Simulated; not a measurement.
# SiN+ (triplet): r2SCAN, PBE0 over a scan of the distance Si1–N2, cc-pVDZ

Aim: run SiN+ (triplet) with these functionals over a scan of the distance Si1–N2, and hold them against the top wave-function level at the same points.

Computed with an electronic-structure code, Gaussian basis. Level: cc-pVDZ, all electrons in the functionals.

The runs, in order: r2SCAN, PBE0, at 1.417 Å; 1.636 Å; 1.785 Å; 2.006 Å; 2.177 Å; 2.506 Å; 2.851 Å; 3.251 Å; 3.979 Å; 4.918 Å; 6.183 Å.

1 further run of the same task is left out (for a known fault of the program). Runs told in other sessions of the task aren't counted.

**1. What is computed**

The geometry derives from a PBE0/def2-TZVP stationary point (not a proven minimum). One bond is set to the value named and the two fragments are kept rigid.

2 atoms, charge 1, spin multiplicity 3.

Atoms are counted from 1 here; the program's logs count them from 0.

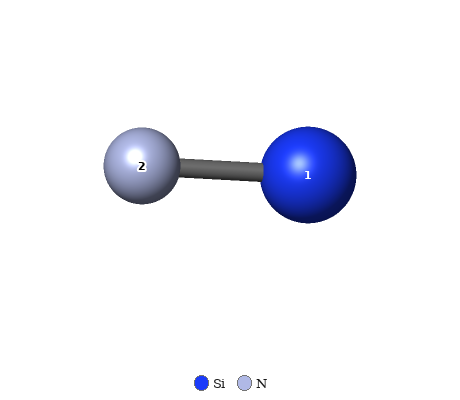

The structure; silicon blue, nitrogen light blue; atoms are numbered from 1 in the order of the file.

Coordinates:

```xyz
2

Si    0.00000    0.00000    0.00000
N     0.00000    0.00000    1.78540
```

No dispersion term is added.

The geometry shown and the zero of energy belong to the point 1.785 Å. The yardstick, FCI, and other wave-function levels (R restricted, U unrestricted, valence and pair active spaces) come from earlier runs.

**2. r2SCAN, 1.417 Å**

Input file in.yaml:

```yaml
crystal:
  periodic: [false, false, false]
  atoms:
    - {symbol: Si, position_ang: [0.000000, 0.000000, 0.000000]}
    - {symbol: N, position_ang: [0.000000, 0.000000, 1.417000]}
basis:
  gaussian: {orbitals: cc-pVDZ}
total_charge: 1
magnetization: {spin_polarized: true, initial_magnetization: 2}
hamiltonian: {xc: {name: r2SCAN}}
output: {forces: true}
```

The run is started by

```sh
$ dft run in.yaml --threads 1 --pin off --events-out ev --progress --plain --max-ram 4096MiB --backend cpu
```

Standard output (excerpt; [...] marks lines left out):

```text
Functional definition: r2SCAN
  name "r2SCAN"
  cite "Furness, Kaplan, Ning, Perdew & Sun, J. Phys. Chem. Lett. 11, 8208 (2020) doi:10.1021/acs.jpclett.0c02405"
  cite "Furness, Kaplan, Ning, Perdew & Sun, J. Phys. Chem. Lett. 11, 9248 (2020) doi:10.1021/acs.jpclett.0c03077"
  parent r2scan
[...]
321 factors; integrals over basis functions are off by at most 8.2e-4 eV
[...]
mean field -9350.31805208 eV, -343.6178505409 hartree, gradient 4.5e-5 eV, S^2 2.011442; 2 other end points of the search recorded, 0 dependent functions left out
[...]
reference -9350.31805964 eV, -343.6178508184 hartree; 11, 9 occupied and 21, 23 virtual orbitals, 321 factors
Total energy: -9350.31805964 eV, -343.6178508184 hartree
Atom 0 at     0.000000     0.000000     0.000000 Å, force    -0.000000    -0.000000   -17.440131 eV/Å
Atom 1 at     0.000000     0.000000     1.417000 Å, force     0.000000     0.000000    17.440131 eV/Å
Dipole moment:    -0.000000    -0.000000    -0.497079 e Å
```

Run time: 1.4 s. Hardware: 1 thread of AMD EPYC 7R13, shared host.

From the report: ⟨S²⟩ of the determinant 2.011 (pure triplet: 2.00).

**3. r2SCAN, 1.636 Å**

Input file in.yaml:

```yaml
crystal:
  periodic: [false, false, false]
  atoms:
    - {symbol: Si, position_ang: [0.000000, 0.000000, 0.000000]}
    - {symbol: N, position_ang: [0.000000, 0.000000, 1.636000]}
basis:
  gaussian: {orbitals: cc-pVDZ}
total_charge: 1
magnetization: {spin_polarized: true, initial_magnetization: 2}
hamiltonian: {xc: {name: r2SCAN}}
```

The command is unchanged.

Standard output (excerpt; [...] marks lines left out):

```text
Functional definition: r2SCAN
  name "r2SCAN"
  cite "Furness, Kaplan, Ning, Perdew & Sun, J. Phys. Chem. Lett. 11, 8208 (2020) doi:10.1021/acs.jpclett.0c02405"
  cite "Furness, Kaplan, Ning, Perdew & Sun, J. Phys. Chem. Lett. 11, 9248 (2020) doi:10.1021/acs.jpclett.0c03077"
  parent r2scan
[...]
321 factors; integrals over basis functions are off by at most 6.9e-4 eV
[...]
mean field -9352.15393611 eV, -343.6853180343 hartree, gradient 1.4e-5 eV, S^2 2.031942; 6 other end points of the search recorded, 0 dependent functions left out
reference -9352.15394367 eV, -343.6853183124 hartree; 11, 9 occupied and 21, 23 virtual orbitals, 321 factors
Total energy: -9352.15394367 eV, -343.6853183124 hartree
```

Run time: 3 s. Hardware: 1 thread of AMD EPYC 7R13, shared host.

From the report: ⟨S²⟩ of the determinant 2.032 (pure triplet: 2.00).

**4. r2SCAN, 1.785 Å**

Input file in.yaml:

```yaml
crystal:
  periodic: [false, false, false]
  atoms:
    - {symbol: Si, position_ang: [0.000000, 0.000000, 0.000000]}
    - {symbol: N, position_ang: [0.000000, 0.000000, 1.785400]}
basis:
  gaussian: {orbitals: cc-pVDZ}
total_charge: 1
magnetization: {spin_polarized: true, initial_magnetization: 2}
hamiltonian: {xc: {name: r2SCAN}}
output: {forces: true}
```

Same command.

Standard output (excerpt; [...] marks lines left out):

```text
Functional definition: r2SCAN
  name "r2SCAN"
  cite "Furness, Kaplan, Ning, Perdew & Sun, J. Phys. Chem. Lett. 11, 8208 (2020) doi:10.1021/acs.jpclett.0c02405"
  cite "Furness, Kaplan, Ning, Perdew & Sun, J. Phys. Chem. Lett. 11, 9248 (2020) doi:10.1021/acs.jpclett.0c03077"
  parent r2scan
[...]
321 factors; integrals over basis functions are off by at most 6.2e-4 eV
[...]
mean field -9352.25163296 eV, -343.6889083274 hartree, gradient 2.3e-8 eV, S^2 2.008694; 5 other end points of the search recorded, 0 dependent functions left out
[...]
reference -9352.25164057 eV, -343.6889086069 hartree; 11, 9 occupied and 21, 23 virtual orbitals, 321 factors
Total energy: -9352.25164057 eV, -343.6889086069 hartree
Atom 0 at     0.000000     0.000000     0.000000 Å, force     0.000000    -0.000000    -0.929433 eV/Å
Atom 1 at     0.000000     0.000000     1.785400 Å, force    -0.000000     0.000000     0.929433 eV/Å
Dipole moment:    -0.000000     0.000000    -0.496669 e Å
```

Run time: 7.5 s. Hardware: 1 thread of AMD EPYC 7R13, shared host.

From the report: ⟨S²⟩ of the determinant 2.009 (pure triplet: 2.00).

**5. r2SCAN, 2.006 Å**

in.yaml, as its differences from that of step 4:

```diff
@@ -4,3 +4,3 @@
     - {symbol: Si, position_ang: [0.000000, 0.000000, 0.000000]}
-    - {symbol: N, position_ang: [0.000000, 0.000000, 1.785400]}
+    - {symbol: N, position_ang: [0.000000, 0.000000, 2.006000]}
 basis:
```

Launched as before.

Standard output (excerpt; [...] marks lines left out):

```text
Functional definition: r2SCAN
  name "r2SCAN"
  cite "Furness, Kaplan, Ning, Perdew & Sun, J. Phys. Chem. Lett. 11, 8208 (2020) doi:10.1021/acs.jpclett.0c02405"
  cite "Furness, Kaplan, Ning, Perdew & Sun, J. Phys. Chem. Lett. 11, 9248 (2020) doi:10.1021/acs.jpclett.0c03077"
  parent r2scan
[...]
321 factors; integrals over basis functions are off by at most 8.5e-4 eV
[...]
mean field -9352.05441905 eV, -343.6816608500 hartree, gradient 9.0e-6 eV, S^2 2.013987; 5 other end points of the search recorded, 0 dependent functions left out
[...]
reference -9352.05442670 eV, -343.6816611312 hartree; 11, 9 occupied and 21, 23 virtual orbitals, 321 factors
Total energy: -9352.05442670 eV, -343.6816611312 hartree
Atom 0 at     0.000000     0.000000     0.000000 Å, force     0.000000     0.000000     2.143535 eV/Å
Atom 1 at     0.000000     0.000000     2.006000 Å, force    -0.000000    -0.000000    -2.143535 eV/Å
Dipole moment:     0.000000     0.000000    -0.624828 e Å
```

Run time: 2.8 s. Hardware: 1 thread of AMD EPYC 7R13, shared host.

From the report: ⟨S²⟩ of the determinant 2.014 (pure triplet: 2.00).

From 1.785 Å: +19.0 kJ/mol.

**6. r2SCAN, 2.177 Å**

in.yaml, as its differences from that of step 5:

```diff
@@ -4,3 +4,3 @@
     - {symbol: Si, position_ang: [0.000000, 0.000000, 0.000000]}
-    - {symbol: N, position_ang: [0.000000, 0.000000, 2.006000]}
+    - {symbol: N, position_ang: [0.000000, 0.000000, 2.177000]}
 basis:
```

Same command.

Standard output (excerpt; [...] marks lines left out):

```text
Functional definition: r2SCAN
  name "r2SCAN"
  cite "Furness, Kaplan, Ning, Perdew & Sun, J. Phys. Chem. Lett. 11, 8208 (2020) doi:10.1021/acs.jpclett.0c02405"
  cite "Furness, Kaplan, Ning, Perdew & Sun, J. Phys. Chem. Lett. 11, 9248 (2020) doi:10.1021/acs.jpclett.0c03077"
  parent r2scan
[...]
321 factors; integrals over basis functions are off by at most 7.7e-4 eV
[...]
mean field -9351.61465609 eV, -343.6654998594 hartree, gradient 4.9e-6 eV, S^2 2.032002; 7 other end points of the search recorded, 0 dependent functions left out
[...]
reference -9351.61466380 eV, -343.6655001425 hartree; 11, 9 occupied and 21, 23 virtual orbitals, 321 factors
Total energy: -9351.61466380 eV, -343.6655001425 hartree
Atom 0 at     0.000000     0.000000     0.000000 Å, force    -0.000000     0.000000     2.835866 eV/Å
Atom 1 at     0.000000     0.000000     2.177000 Å, force     0.000000    -0.000000    -2.835866 eV/Å
Dipole moment:    -0.000000     0.000000    -0.705659 e Å
```

Wall time 2.7 s (1 thread of AMD EPYC 7R13, shared host).

From the report: ⟨S²⟩ of the determinant 2.032 (pure triplet: 2.00).

From 1.785 Å: +61.5 kJ/mol.

**7. r2SCAN, 2.506 Å**

in.yaml, as its differences from that of step 6:

```diff
@@ -4,3 +4,3 @@
     - {symbol: Si, position_ang: [0.000000, 0.000000, 0.000000]}
-    - {symbol: N, position_ang: [0.000000, 0.000000, 2.177000]}
+    - {symbol: N, position_ang: [0.000000, 0.000000, 2.506000]}
 basis:
```

The command is unchanged.

Standard output (excerpt; [...] marks lines left out):

```text
Functional definition: r2SCAN
  name "r2SCAN"
  cite "Furness, Kaplan, Ning, Perdew & Sun, J. Phys. Chem. Lett. 11, 8208 (2020) doi:10.1021/acs.jpclett.0c02405"
  cite "Furness, Kaplan, Ning, Perdew & Sun, J. Phys. Chem. Lett. 11, 9248 (2020) doi:10.1021/acs.jpclett.0c03077"
  parent r2scan
[...]
321 factors; integrals over basis functions are off by at most 6.3e-4 eV
[...]
mean field -9350.74851034 eV, -343.6336695898 hartree, gradient 4.8e-6 eV, S^2 2.276046; 5 other end points of the search recorded, 0 dependent functions left out
[...]
reference -9350.74851821 eV, -343.6336698791 hartree; 11, 9 occupied and 21, 23 virtual orbitals, 321 factors
Total energy: -9350.74851821 eV, -343.6336698791 hartree
Atom 0 at     0.000000     0.000000     0.000000 Å, force    -0.000000    -0.000000     2.086639 eV/Å
Atom 1 at     0.000000     0.000000     2.506000 Å, force     0.000000     0.000000    -2.086639 eV/Å
Dipole moment:    -0.000000     0.000000    -0.778927 e Å
```

It took 4.1 s on 1 thread of AMD EPYC 7R13, shared host.

From the report: ⟨S²⟩ of the determinant 2.276 (pure triplet: 2.00).

From 1.785 Å: +145.0 kJ/mol.

**8. r2SCAN, 2.851 Å**

in.yaml, as its differences from that of step 7:

```diff
@@ -4,3 +4,3 @@
     - {symbol: Si, position_ang: [0.000000, 0.000000, 0.000000]}
-    - {symbol: N, position_ang: [0.000000, 0.000000, 2.506000]}
+    - {symbol: N, position_ang: [0.000000, 0.000000, 2.851000]}
 basis:
```

Same command.

Standard output (excerpt; [...] marks lines left out):

```text
Functional definition: r2SCAN
  name "r2SCAN"
  cite "Furness, Kaplan, Ning, Perdew & Sun, J. Phys. Chem. Lett. 11, 8208 (2020) doi:10.1021/acs.jpclett.0c02405"
  cite "Furness, Kaplan, Ning, Perdew & Sun, J. Phys. Chem. Lett. 11, 9248 (2020) doi:10.1021/acs.jpclett.0c03077"
  parent r2scan
[...]
321 factors; integrals over basis functions are off by at most 7.1e-4 eV
[...]
mean field -9350.27937441 eV, -343.6164291626 hartree, gradient 9.3e-7 eV, S^2 2.802166; 12 other end points of the search recorded, 0 dependent functions left out
[...]
reference -9350.27938269 eV, -343.6164294667 hartree; 11, 9 occupied and 21, 23 virtual orbitals, 321 factors
Total energy: -9350.27938269 eV, -343.6164294667 hartree
Atom 0 at     0.000000     0.000000     0.000000 Å, force    -0.000000     0.000000     0.803137 eV/Å
Atom 1 at     0.000000     0.000000     2.851000 Å, force     0.000000    -0.000000    -0.803137 eV/Å
Dipole moment:     0.000000     0.011581    -0.740483 e Å
```

Run time: 7.5 s. Hardware: 1 thread of AMD EPYC 7R13, shared host.

From the report: ⟨S²⟩ of the determinant 2.802 (pure triplet: 2.00). The determinant of r2SCAN (⟨S²⟩ 2.80) is far from a pure spin state, so its energy mixes those of several spin states; that is harmless only where they are near-degenerate.

From 1.785 Å: +190.3 kJ/mol.

**9. r2SCAN, 3.251 Å**

in.yaml, as its differences from that of step 8:

```diff
@@ -4,3 +4,3 @@
     - {symbol: Si, position_ang: [0.000000, 0.000000, 0.000000]}
-    - {symbol: N, position_ang: [0.000000, 0.000000, 2.851000]}
+    - {symbol: N, position_ang: [0.000000, 0.000000, 3.251000]}
 basis:
```

The command is unchanged.

Standard output (excerpt; [...] marks lines left out):

```text
Functional definition: r2SCAN
  name "r2SCAN"
  cite "Furness, Kaplan, Ning, Perdew & Sun, J. Phys. Chem. Lett. 11, 8208 (2020) doi:10.1021/acs.jpclett.0c02405"
  cite "Furness, Kaplan, Ning, Perdew & Sun, J. Phys. Chem. Lett. 11, 9248 (2020) doi:10.1021/acs.jpclett.0c03077"
  parent r2scan
[...]
321 factors; integrals over basis functions are off by at most 7.4e-4 eV
[...]
mean field -9350.08051635 eV, -343.6091212638 hartree, gradient 1.7e-8 eV, S^2 3.005948; 7 other end points of the search recorded, 0 dependent functions left out
[...]
reference -9350.08052494 eV, -343.6091215794 hartree; 11, 9 occupied and 21, 23 virtual orbitals, 321 factors
Total energy: -9350.08052494 eV, -343.6091215794 hartree
Atom 0 at     0.000000     0.000000     0.000000 Å, force     0.000000     0.000000     0.321343 eV/Å
Atom 1 at     0.000000     0.000000     3.251000 Å, force    -0.000000    -0.000000    -0.321343 eV/Å
Dipole moment:    -0.000000    -0.000000    -0.811727 e Å
```

Wall time 6 s (1 thread of AMD EPYC 7R13, shared host).

From the report: ⟨S²⟩ of the determinant 3.006 (pure triplet: 2.00). The determinant of r2SCAN (⟨S²⟩ 3.01) is far from a pure spin state, so its energy mixes those of several spin states; that is harmless only where they are near-degenerate.

From 1.785 Å: +209.5 kJ/mol.

**10. r2SCAN, 3.979 Å**

Input file in.yaml:

```yaml
crystal:
  periodic: [false, false, false]
  atoms:
    - {symbol: Si, position_ang: [0.000000, 0.000000, 0.000000]}
    - {symbol: N, position_ang: [0.000000, 0.000000, 3.979000]}
basis:
  gaussian: {orbitals: cc-pVDZ}
total_charge: 1
magnetization: {spin_polarized: true, initial_magnetization: 2}
hamiltonian: {xc: {name: r2SCAN}}
```

Same command.

Standard output (excerpt; [...] marks lines left out):

```text
Functional definition: r2SCAN
  name "r2SCAN"
  cite "Furness, Kaplan, Ning, Perdew & Sun, J. Phys. Chem. Lett. 11, 8208 (2020) doi:10.1021/acs.jpclett.0c02405"
  cite "Furness, Kaplan, Ning, Perdew & Sun, J. Phys. Chem. Lett. 11, 9248 (2020) doi:10.1021/acs.jpclett.0c03077"
  parent r2scan
[...]
324 factors; integrals over basis functions are off by at most 9.5e-5 eV
[...]
mean field -9349.92427036 eV, -343.6033793293 hartree, gradient 4.8e-6 eV, S^2 3.010859; 10 other end points of the search recorded, 0 dependent functions left out
reference -9349.92427957 eV, -343.6033796679 hartree; 11, 9 occupied and 21, 23 virtual orbitals, 324 factors
Total energy: -9349.92427957 eV, -343.6033796679 hartree
```

Wall time 5.5 s (1 thread of AMD EPYC 7R13, shared host).

From the report: ⟨S²⟩ of the determinant 3.011 (pure triplet: 2.00). The determinant of r2SCAN (⟨S²⟩ 3.01) is far from a pure spin state, so its energy mixes those of several spin states; that is harmless only where they are near-degenerate.

From 1.785 Å: +224.6 kJ/mol.

(Part 1 of 3 ends here.)
